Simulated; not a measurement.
## Run report: Ir, single-point calculation

- system: Ir (Fm-3m, 1 atom in the cell)
- method: DFT, PBE, plane waves, PAW, PAW set soft_1, no spin polarisation

The structure derives from an entry of the Crystallography Open Database.

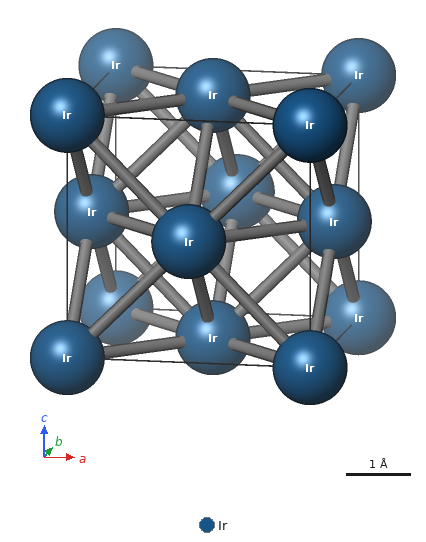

**Figure 1.** The structure as given in the input (ball-and-stick view of the cell 4 times as large as that of the calculation, set on its symmetry axes, seen slightly off an axis). An atom can appear more than once, as a periodic image.

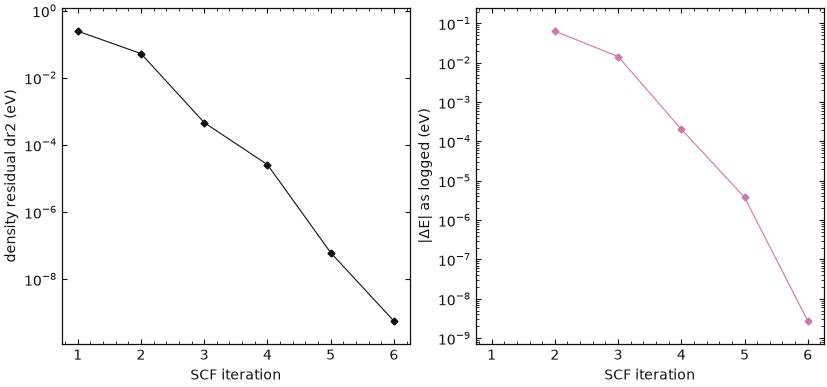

**Figure 2.** Convergence of the self-consistent field: density residual dr2 and size of the energy change against the SCF iteration. The residual falls at every step.

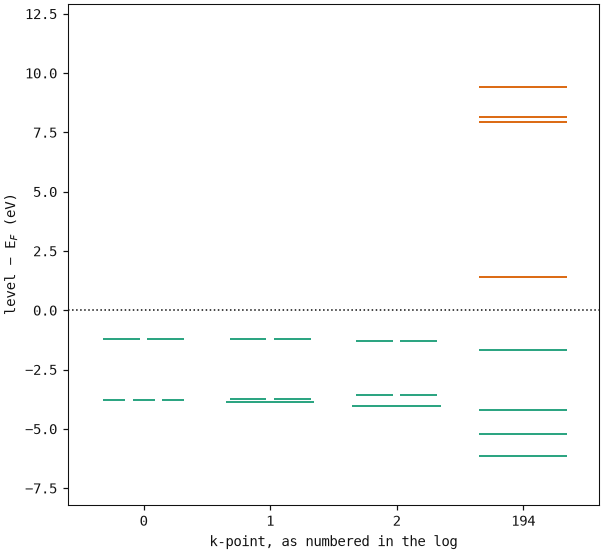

**Figure 3.** Kohn–Sham levels near the Fermi level (dotted) at the few k-points that the log prints; levels within 0.02 eV of each other stand side by side. The system is metallic on the full mesh.

The input that produced these results follows, with the program's output.

The input
```yaml
crystal:
  lattice:
    - [0.0, 1.9351816161, 1.9351816161]
    - [1.9351816161, 0.0, 1.9351816161]
    - [1.9351816161, 1.9351816161, 0.0]
  atoms:
    - { symbol: Ir, position: [0.0, 0.0, 0.0] }
kpoints:
  mp_grid: { grid: [18, 18, 18] }
hamiltonian:
  xc: pbe
  pseudopotentials: { kind: paw, paw: { folder: soft_1 } }
scf:
  occupations: { method: gaussian, width: 0.1 }
  mixing: { preconditioner: local_kerker }
output:
  forces: true
  eigenvalues: true
  stress: true
```

Launch command:
```bash
dft run input.yaml --threads 1 --pin off --max-ram 3072MiB --backend cpu --events-out ev --progress --plain --runs-dir out
```

Output
```
Engine: dft, x86_64-unknown-linux-gnu
Pseudopotentials: kind: paw
Pseudopotential: Ir, paw, valence charge 17, recommended cutoff 420 eV (normal), [file]
Functional definition: PBE
  parameter kappa = 0.804
  parameter beta = 0.06672455060314922
  exchange = pbe_x(kappa = kappa, mu = beta*pi^2/3)
  correlation = pbe_c(beta = beta)
Crystal: 1 atoms, lattice volume = 14.494 Å³
Basis set: ecut = 420 eV, 283 PW (Γ), exchange–correlation on 40×40×40 points (8 copies of the dense FFT grid, shifted against one another)
Bands: 13, of which v1, the nominal top of the filled ones, is band 9 counted from 1 (8 counted from 0)
Symmetry: 48 space group operations
Space group: Fm-3m (ITA 225), of the structure as read, at distance tolerance 2.4e-5 Å
k-points: 195 of 5832
Non-local potential: Ir, projectors of the file, l = 0: 3, l = 1: 2, l = 2: 2, l = 3: 1
PAW form: soft (Blöchl's): semilocal exchange-correlation on the pseudo side does not see the compensation charge
PAW one-centre angular grid: Ir, 590 points (default); XC on 64 Gauss nodes
Initial density: superposition of atomic densities (chi_scale 0.1, normalization cell)
Initial wavefunctions: pseudopotential atomic-orbital guess
Functional: x = pbe(κ = 0.804, μ = 0.2195149727645171), c = pbe(β = 0.06672455060314922)
SCF iter   1: F=—  HF=-11936.914967 eV  |F-HF|=—  |Δ(HF+E_count)|=         —  Δρ=4.81e-2  dr2=2.44e-1  ethr=3.10e-3  ⟨swp⟩=5.0  Hψ=13013  notcnv=0
SCF iter   2: F=—  HF=-11936.851489 eV  |F-HF|=—  |Δ(HF+E_count)|=   6.35e-2  Δρ=2.39e-2  dr2=5.25e-2  ethr=1.43e-3  ⟨swp⟩=2.0  Hψ=4836  notcnv=0  defer=77
SCF iter   3: F=—  HF=-11936.837062 eV  |F-HF|=—  |Δ(HF+E_count)|=   1.44e-2  Δρ=3.28e-3  dr2=4.61e-4  ethr=3.09e-4  ⟨swp⟩=2.0  Hψ=4022  notcnv=0  defer=77
SCF iter   4: F=—  HF=-11936.837265 eV  |F-HF|=—  |Δ(HF+E_count)|=   2.04e-4  Δρ=4.65e-4  dr2=2.58e-5  ethr=2.71e-6  ⟨swp⟩=2.8  Hψ=4382  notcnv=0  defer=77
SCF iter   5: F=—  HF=-11936.837262 eV  |F-HF|=—  |Δ(HF+E_count)|=   3.78e-6  Δρ=3.17e-5  dr2=6.15e-8  ethr=5.88e-10  ⟨swp⟩=5.3  Hψ=12516  notcnv=0
SCF iter   6: F=-11936.837262 eV  HF=-11936.837262 eV  |F-HF|=2.44e-10  |Δ(HF+E_count)|=   2.72e-9  Δρ=3.46e-6  dr2=5.67e-10  ethr=3.62e-10  ⟨swp⟩=2.2  Hψ=9070  notcnv=0
SCF 1 converged in 6 iterations: F = -11936.837262 eV  dr2 = 5.67e-10
  greatest PAW one-centre occupation: 1.000 electrons in one spin orbital (limit 2), on the Ir atom at site 0 (counted from 0), in its partial waves of l = 0
SCF converged after 6 iterations
Free energy (F): -11936.837262 eV
Harris-Foulkes:  -11936.837262 eV  (|F-HF|=2.44e-10)
Internal energy: -11936.831958 eV  (E = F + TS)
E sigma→0 (E₀):  -11936.834610 eV
Entropy (-TS):   -0.005303 eV (-5.303 meV/atom)
Fermi energy:    25.061276 eV
--- Per-component energies (eV) ---
  E_band       = -94.258634
  E_kinetic    = 539.453659
  E_local      = -1125.364293  (includes V_loc(G=0)·N_el)
  E_nonlocal   = 189.741329
  E_hartree    = 419.451551
  E_xc         = -230.174983
  E_vxc        = -256.607336  (∫ρ·V_xc dr)
  E_paw        = -9265.068571  (= ΣΔE_a)
  E_vpaw       = -280.385521  (= ΣTr[D̂ρ^β])
  E_aug_tail   = 0.000360  (compensation charges beyond the density's cutoff)
  E_ewald      = -2464.871010
  E_smearing   = -0.005303  (= −TS)
  E_closure    = 0.000000  (closes the sum)
  Σ components = -11936.837262   (vs F -11936.837262, Δ=0.00e0)
--- Forces (eV/Å), atoms counted from 1 ---
  atom   1  Ir    -0.00000000     0.00000000     0.00000000
  max |Σ_I F_I| component: 2.63e-31 eV/Å
--- Stress (GPa, compression-positive) ---
       -0.021196       0.000000       0.000000
       -0.000000      -0.021196       0.000000
       -0.000000      -0.000000      -0.021196
  P = ⅓ Tr σ = -0.0212 GPa (-0.212 kbar)
--- Band table (eV; the first three rows and the last of 195) ---
  k-point 0: bands = ["-67.8369", "-24.2806", "-24.2806", "-24.2806", "14.1514", "21.2788", "21.2788", "21.2788", "23.8721", "23.8721", "38.7043", "44.0760", "44.0760"]
  k-point 1: bands = ["-67.8351", "-24.3032", "-24.2837", "-24.2837", "14.2863", "21.2071", "21.3367", "21.3367", "23.8344", "23.8344", "38.9353", "43.4289", "44.2979"]
  k-point 2: bands = ["-67.8301", "-24.3682", "-24.2927", "-24.2927", "14.6771", "21.0229", "21.4884", "21.4884", "23.7524", "23.7524", "39.5710", "42.1039", "44.9452"]
  k-point 194: bands = ["-67.7588", "-24.7956", "-24.7236", "-24.5565", "18.9082", "19.8282", "20.8488", "23.3916", "26.4588", "32.9824", "33.2038", "34.4890", "38.0389"]
```

Summary

- outcome: converged
- space group (tolerance 0.01 Å): Fm-3m (225)
- electrons treated: 17
- free energy: −11936.8373 eV
- Fermi energy: 25.061 eV
- gap on the k-point mesh: none (metallic)
- pressure: −0.02 GPa
- largest force (length of the vector): under 0.001 eV/Å
- hardware: 1 thread of AMD EPYC (Zen 5), 32 GiB of memory available, shared host
- wall time: 0.8 s
- peak memory: 0.34 GiB

Remarks

Settings chosen away from the usual ones: scf.mixing.preconditioner set to local_kerker; basis.ecutwfc removed. Spin–orbit coupling is left out, which matters for Ir.
